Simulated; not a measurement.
**Single-point calculation, with input and output: Bi$_{2}$WO$_{6}$**

- system: Bi$_{2}$WO$_{6}$ (Aea2, 18 atoms in the cell)
- method: DFT PBE, scalar-relativistic, plane waves, PAW, no spin polarisation

The structure derives from a Materials Project entry. Figures and captions count atoms from 1; the log counts them from 0 in places.

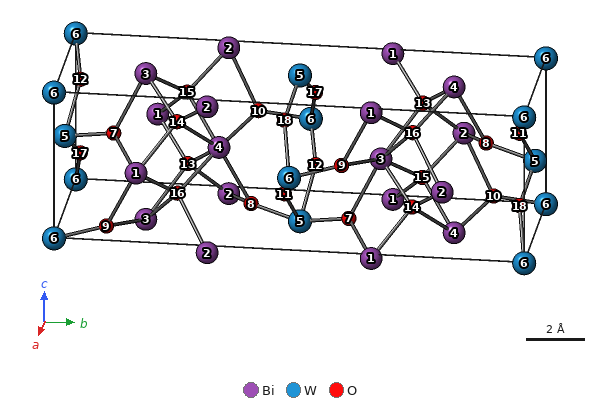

Figure 1. The input geometry (ball-and-stick view of the cell 2 times as large as that of the calculation, set on its symmetry axes, seen at an oblique angle; atoms are numbered from 1 in the order of the input).

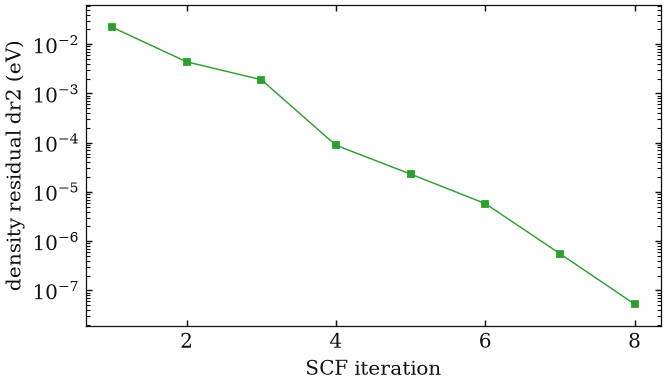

Figure 2. Convergence of the self-consistent field: density residual dr2 against the SCF iteration. The residual falls at every step.

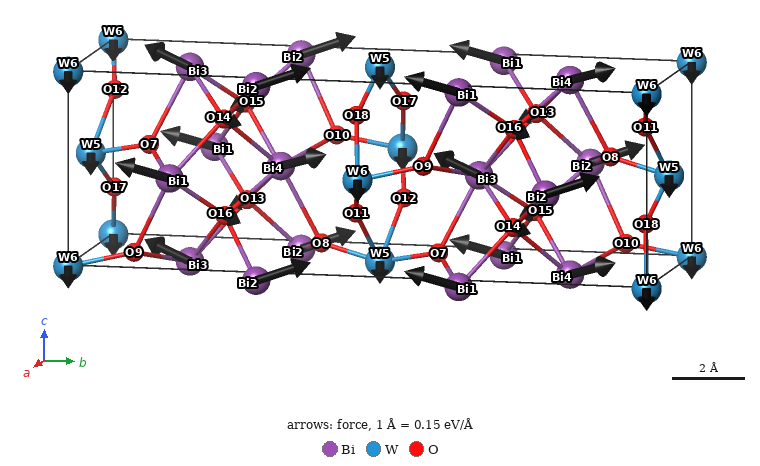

Figure 3. Forces on the atoms as black arrows (ball-and-stick view of the cell 2 times as large as that of the calculation, set on its symmetry axes, seen slightly off an axis; atoms are numbered from 1 in the order of the input). The largest act on all 4 Bi atoms (0.24 eV/Å); W5, W6 (0.10 eV/Å); O13, O14, O15, O16 (0.08 eV/Å). The geometry is not a stationary point of this energy.

The input and output of the run follow.

### The input
```yaml
crystal:
  lattice:
    - [5.48711112, 0.0, 0.0]
    - [0.0, 8.27625207, 2.74669485]
    - [0.0, -8.27625207, 2.74669485]
  atoms:
    - { symbol: Bi, position: [0.02362751, 0.71236433, 0.36571111] }
    - { symbol: Bi, position: [0.97637249, 0.36571111, 0.71236433] }
    - { symbol: Bi, position: [0.47637249, 0.21236433, 0.86571111] }
    - { symbol: Bi, position: [0.52362751, 0.86571111, 0.21236433] }
    - { symbol: W, position: [0.5, 0.50632939, 0.50632939] }
    - { symbol: W, position: [0.0, 0.00632939, 0.00632939] }
    - { symbol: O, position: [0.41903716, 0.54321996, 0.32793925] }
    - { symbol: O, position: [0.58096284, 0.32793925, 0.54321996] }
    - { symbol: O, position: [0.08096284, 0.04321996, 0.82793925] }
    - { symbol: O, position: [0.91903716, 0.82793925, 0.04321996] }
    - { symbol: O, position: [0.24442723, 0.19598959, 0.23919303] }
    - { symbol: O, position: [0.75557277, 0.23919303, 0.19598959] }
    - { symbol: O, position: [0.7622444, 0.00908548, 0.51016787] }
    - { symbol: O, position: [0.2377556, 0.51016787, 0.00908548] }
    - { symbol: O, position: [0.7377556, 0.50908548, 0.01016787] }
    - { symbol: O, position: [0.2622444, 0.01016787, 0.50908548] }
    - { symbol: O, position: [0.74442723, 0.73919303, 0.69598959] }
    - { symbol: O, position: [0.25557277, 0.69598959, 0.73919303] }
basis:
  ecutwfc: 420
kpoints:
  mp_grid: { grid: [4, 4, 4] }
hamiltonian:
  xc: pbe
scf:
  occupations: { method: gaussian, width: 0.1 }
output:
  forces: true
  stress: true
  eigenvalues: true
```

Launch command:
```bash
dft run input.yaml --threads 8 --pin off --max-ram 22528MiB --backend cpu --events-out ev --progress --plain --runs-dir out
```

### What the program printed
```
Engine: dft, aarch64-unknown-linux-gnu
Pseudopotentials: kind: paw
Pseudopotential: Bi, paw, valence charge 15, recommended cutoff 420 eV (normal), Bi.paw
Pseudopotential: W, paw, valence charge 14, recommended cutoff 420 eV (normal), W.paw
Pseudopotential: O, paw, valence charge 6, recommended cutoff 420 eV (normal), O.paw
Functional definition: PBE
  parameter kappa = 0.804
  parameter beta = 0.06672455060314922
  exchange = pbe_x(kappa = kappa, mu = beta*pi^2/3)
  correlation = pbe_c(beta = beta)
Crystal: 18 atoms, lattice volume = 249.470 Å³
Basis set: ecut = 420 eV, 4893 PW (Γ), exchange–correlation on 80×120×120 points (8 copies of the dense FFT grid, shifted against one another)
Bands: 98, of which v1, the nominal top of the filled ones, is band 80 counted from 1 (79 counted from 0)
Symmetry: 4 space group operations
Space group: Aea2 (ITA 41), of the structure as read, at distance tolerance 6.3e-5 Å
k-points: 21 of 64 (time reversal used)
Non-local potential: Bi, projectors of the file, l = 0: 2, l = 1: 2, l = 2: 2, l = 3: 2
Non-local potential: W, projectors of the file, l = 0: 3, l = 1: 2, l = 2: 2, l = 3: 1
Non-local potential: O, projectors of the file, l = 0: 2, l = 1: 2, l = 2: 1
PAW form: soft (Blöchl's): semilocal exchange-correlation on the pseudo side does not see the compensation charge
PAW one-centre angular grid: Bi, 590 points (default); XC on 64 Gauss nodes
PAW one-centre angular grid: W, 590 points (default); XC on 64 Gauss nodes
PAW one-centre angular grid: O, 110 points (default); XC on 64 Gauss nodes
Initial density: superposition of atomic densities (neutral atoms: chi_scale 0, normalization atom), corrected by the library's trained network
Initial wavefunctions: pseudopotential atomic-orbital guess
Functional: x = pbe(κ = 0.804, μ = 0.2195149727645171), c = pbe(β = 0.06672455060314922)
SCF iter   1: F=—  HF=-77165.978920 eV  |F-HF|=—  |Δ(HF+E_count)|=         —  Δρ=3.62e-3  dr2=2.22e-2  ethr=1.77e-3  ⟨swp⟩=6.0  Hψ=7777  notcnv=0  defer=1
preconditioner: auto → Resta (q_TF=auto, 2.534 Å⁻¹)  ε∞=4.2  [insulator: Δε(μ)=1.979 eV  Ē_g=15.711 eV  σ=0.100 eV  W_gap=1.00  n_scr=64 (ndim 8)  ℏωp=28.2 eV  f_vac=0.024  D(μ)=0.00/eV (n_scr^D=0)  ε∞_Penn≈4.2]
SCF iter   2: F=—  HF=-77165.981341 eV  |F-HF|=—  |Δ(HF+E_count)|=   2.42e-3  Δρ=1.88e-3  dr2=4.39e-3  ethr=1.39e-5  ⟨swp⟩=2.0  Hψ=3441  notcnv=0  defer=15
SCF iter   3: F=—  HF=-77165.981934 eV  |F-HF|=—  |Δ(HF+E_count)|=   5.93e-4  Δρ=9.18e-4  dr2=1.90e-3  ethr=2.74e-6  ⟨swp⟩=2.0  Hψ=2842  notcnv=0
automatic band count: iteration 3 solves 93 bands in place of 98: the levels show a gap, and the empty bands left out lie too high to hold charge; the band table lists the bands solved (type scf.n_extra_bands for more)
SCF iter   4: F=—  HF=-77165.981777 eV  |F-HF|=—  |Δ(HF+E_count)|=   1.57e-4  Δρ=2.04e-4  dr2=8.86e-5  ethr=1.19e-6  ⟨swp⟩=2.0  Hψ=2577  notcnv=0
SCF iter   5: F=—  HF=-77165.981673 eV  |F-HF|=—  |Δ(HF+E_count)|=   1.04e-4  Δρ=9.59e-5  dr2=2.30e-5  ethr=5.54e-8  ⟨swp⟩=2.0  Hψ=2872  notcnv=0
SCF iter   6: F=—  HF=-77165.981674 eV  |F-HF|=—  |Δ(HF+E_count)|=   7.17e-7  Δρ=5.18e-5  dr2=5.79e-6  ethr=1.43e-8  ⟨swp⟩=2.0  Hψ=2826  notcnv=0
SCF iter   7: F=—  HF=-77165.981675 eV  |F-HF|=—  |Δ(HF+E_count)|=   5.75e-7  Δρ=1.49e-5  dr2=5.56e-7  ethr=3.62e-9  ⟨swp⟩=2.0  Hψ=2507  notcnv=0
SCF iter   8: F=-77165.981675 eV  HF=-77165.981675 eV  |F-HF|=1.80e-9  |Δ(HF+E_count)|=   2.79e-7  Δρ=4.78e-6  dr2=5.25e-8  ethr=6.25e-11  ⟨swp⟩=9.6  Hψ=8348  notcnv=0
SCF 1 converged in 8 iterations: F = -77165.981675 eV  dr2 = 5.25e-8
  greatest PAW one-centre occupation: 1.000 electrons in one spin orbital (limit 2), on the W atom at site 5 (counted from 0), in its partial waves of l = 0
SCF converged after 8 iterations
Free energy (F): -77165.981675 eV
Harris-Foulkes:  -77165.981675 eV  (|F-HF|=1.80e-9)
Internal energy: -77165.981675 eV  (E = F + TS)
E sigma→0 (E₀):  -77165.981675 eV
Fermi energy:    10.586381 eV
--- Per-component energies (eV) ---
  E_band       = -776.026032
  E_kinetic    = 4200.841573
  E_local      = -11750.269656  (includes V_loc(G=0)·N_el)
  E_nonlocal   = 2831.728238
  E_hartree    = 3974.373506
  E_xc         = -2025.443520
  E_vxc        = -2184.221873  (∫ρ·V_xc dr)
  E_paw        = -61672.906035  (= ΣΔE_a)
  E_vpaw       = -1822.872958  (= ΣTr[D̂ρ^β])
  E_aug_tail   = 0.027356  (compensation charges beyond the density's cutoff)
  E_ewald      = -12724.333137
  E_smearing   = -0.000000  (= −TS)
  E_closure    = -0.000000  (closes the sum)
  Σ components = -77165.981675   (vs F -77165.981675, Δ=0.00e0)
--- Forces (eV/Å), atoms counted from 1 ---
  atom   1  Bi    -0.08331334    -0.21589125    -0.07150020
  atom   2  Bi     0.08331334     0.21589125    -0.07150020
  atom   3  Bi     0.08331334    -0.21589125    -0.07150020
  atom   4  Bi    -0.08331334     0.21589125    -0.07150020
  atom   5  W     -0.00000000    -0.00000000     0.09547044
  atom   6  W     -0.00000000     0.00000000     0.09547044
  atom   7  O      0.02684581     0.00289338     0.01542541
  atom   8  O     -0.02684581    -0.00289338     0.01542541
  atom   9  O     -0.02684581     0.00289338     0.01542541
  atom  10  O      0.02684581    -0.00289338     0.01542541
  atom  11  O     -0.01844643    -0.03057101    -0.01858311
  atom  12  O      0.01844643     0.03057101    -0.01858311
  atom  13  O     -0.01873272    -0.07286257     0.02694010
  atom  14  O      0.01873272     0.07286257     0.02694010
  atom  15  O      0.01873272    -0.07286257     0.02694010
  atom  16  O     -0.01873272     0.07286257     0.02694010
  atom  17  O     -0.01844643     0.03057101    -0.01858311
  atom  18  O      0.01844643    -0.03057101    -0.01858311
  max |Σ_I F_I| component: 6.97e-5 eV/Å
--- Stress (GPa, compression-positive) ---
        4.407341      -0.000000      -0.000000
       -0.000000       4.237785       0.000000
       -0.000000       0.000000       4.565562
  P = ⅓ Tr σ = 4.4036 GPa (44.036 kbar)
--- Band table (eV; the first three rows and the last of 21) ---
  k-point 0: bands = ["-64.9489", "-64.9482", "-29.3596", "-29.3099", "-29.3088", "-29.2568", "-29.1746", "-29.1665", "-12.3408", "-12.3317", "-12.3287", "-12.1213", "-12.1207", "-12.1091", "-12.1034", "-12.0921", "-12.0817", "-12.0777", "-12.0563", "-12.0489", "-12.0357", "-12.0348", "-12.0306", "-12.0289", "-12.0157", "-12.0155", "-12.0134", "-12.0060", "-9.0295", "-8.5968", "-8.0178", "-7.4830", "-7.3929", "-7.2855", "-7.2425", "-7.1874", "-7.1545", "-6.6823", "-6.4418", "-6.2113", "-0.2357", "-0.0727", "0.2124", "2.2912", "3.0565", "3.0701", "4.0259", "4.1795", "4.4442", "4.5989", "5.2037", "5.3247", "5.4776", "5.9789", "6.2061", "6.2590", "6.3567", "6.3698", "6.5799", "6.6034", "6.6304", "7.0798", "7.1495", "7.1627", "7.2866", "7.5264", "7.5315", "7.7922", "8.1097", "8.1292", "8.5096", "8.5252", "8.7754", "8.8734", "8.9077", "8.9187", "8.9696", "9.0769", "9.1109", "9.3941", "11.6018", "12.7358", "12.8301", "13.1164", "13.3563", "13.3674", "13.6739", "14.2369", "14.3018", "14.3661", "14.9559", "15.0755", "15.5197"]
  k-point 1: bands = ["-64.9488", "-64.9483", "-29.3521", "-29.3162", "-29.3022", "-29.2647", "-29.1735", "-29.1678", "-12.3326", "-12.3276", "-12.2970", "-12.1174", "-12.1167", "-12.1091", "-12.1056", "-12.0986", "-12.0840", "-12.0726", "-12.0650", "-12.0460", "-12.0402", "-12.0373", "-12.0351", "-12.0329", "-12.0312", "-12.0271", "-12.0199", "-12.0120", "-8.8254", "-8.4236", "-7.9174", "-7.7026", "-7.4581", "-7.4177", "-7.3735", "-7.2427", "-7.0885", "-6.6343", "-6.5013", "-6.3243", "-0.2000", "0.1076", "0.3711", "2.0377", "3.4743", "3.5119", "4.2486", "4.3945", "4.4769", "4.6932", "4.9327", "5.2758", "5.4646", "5.6691", "5.7942", "5.9732", "6.0194", "6.2533", "6.4217", "6.5920", "6.6816", "7.0293", "7.1507", "7.2633", "7.5206", "7.5352", "7.7783", "7.9076", "8.0307", "8.1344", "8.2883", "8.5142", "8.5735", "8.6928", "8.7335", "8.9020", "8.9550", "9.0821", "9.0919", "9.4016", "11.9665", "12.8527", "13.1211", "13.3272", "13.3993", "13.5634", "13.8545", "13.9591", "14.2061", "14.4563", "14.8799", "15.3722", "15.7232"]
  k-point 2: bands = ["-64.9485", "-64.9485", "-29.3341", "-29.3341", "-29.2836", "-29.2836", "-29.1707", "-29.1707", "-12.3237", "-12.3237", "-12.2133", "-12.2133", "-12.1022", "-12.1022", "-12.0876", "-12.0876", "-12.0827", "-12.0827", "-12.0548", "-12.0548", "-12.0537", "-12.0537", "-12.0358", "-12.0358", "-12.0321", "-12.0321", "-12.0259", "-12.0259", "-8.2920", "-8.2920", "-7.9783", "-7.9783", "-7.6555", "-7.6555", "-7.3564", "-7.3564", "-6.7531", "-6.7531", "-6.5071", "-6.5071", "-0.0800", "-0.0800", "1.2923", "1.2923", "4.3892", "4.3892", "4.5037", "4.5037", "4.6130", "4.6130", "4.9593", "4.9593", "5.1902", "5.1902", "5.3522", "5.3522", "5.8526", "5.8526", "6.4285", "6.4285", "6.8078", "6.8078", "7.2630", "7.2630", "7.6179", "7.6179", "7.9243", "7.9243", "8.1341", "8.1341", "8.3633", "8.3633", "8.4781", "8.4781", "8.7725", "8.7725", "9.0409", "9.0409", "9.2747", "9.2747", "12.8053", "12.8053", "13.0491", "13.0491", "13.4407", "13.4407", "13.9361", "13.9361", "14.7922", "14.7922", "14.9895", "14.9895", "15.6843"]
  k-point 20: bands = ["-64.9485", "-64.9485", "-29.3343", "-29.3343", "-29.2834", "-29.2834", "-29.1707", "-29.1707", "-12.3149", "-12.3149", "-12.2225", "-12.2225", "-12.1141", "-12.1141", "-12.0885", "-12.0885", "-12.0750", "-12.0750", "-12.0620", "-12.0620", "-12.0485", "-12.0485", "-12.0428", "-12.0428", "-12.0276", "-12.0276", "-12.0171", "-12.0171", "-8.2162", "-8.2162", "-8.0633", "-8.0633", "-7.6572", "-7.6572", "-7.3699", "-7.3699", "-6.6826", "-6.6826", "-6.5452", "-6.5452", "-0.0518", "-0.0518", "1.3061", "1.3061", "4.1870", "4.1870", "4.2337", "4.2337", "4.6135", "4.6135", "4.8492", "4.8492", "5.1447", "5.1447", "5.6529", "5.6529", "6.0062", "6.0062", "6.6519", "6.6519", "6.8290", "6.8290", "7.2852", "7.2852", "7.6135", "7.6135", "8.0097", "8.0097", "8.1255", "8.1255", "8.3808", "8.3808", "8.5647", "8.5647", "8.7119", "8.7119", "8.8449", "8.8449", "9.2933", "9.2933", "12.4904", "12.4904", "12.9358", "12.9358", "13.3614", "13.3614", "14.6198", "14.6198", "14.7904", "14.7904", "15.1081", "15.1081", "15.4542"]
```

### Results in brief

```tsv
quantity	value
outcome	converged
space group (tolerance 0.01 Å)	Aea2 (41)
electrons treated	160
free energy	−77165.9817 eV
Fermi energy	10.586 eV
gap on the k-point mesh	2.00 eV
pressure	4.40 GPa
largest force (length of the vector)	0.242 eV/Å
hardware	8 threads of Arm Neoverse V2, 24 GiB of memory available, shared host
wall time	6 s (CPU time 42 s)
peak memory	1.4 GiB
```

### Remarks

Spin–orbit coupling is left out, which matters for Bi and W.
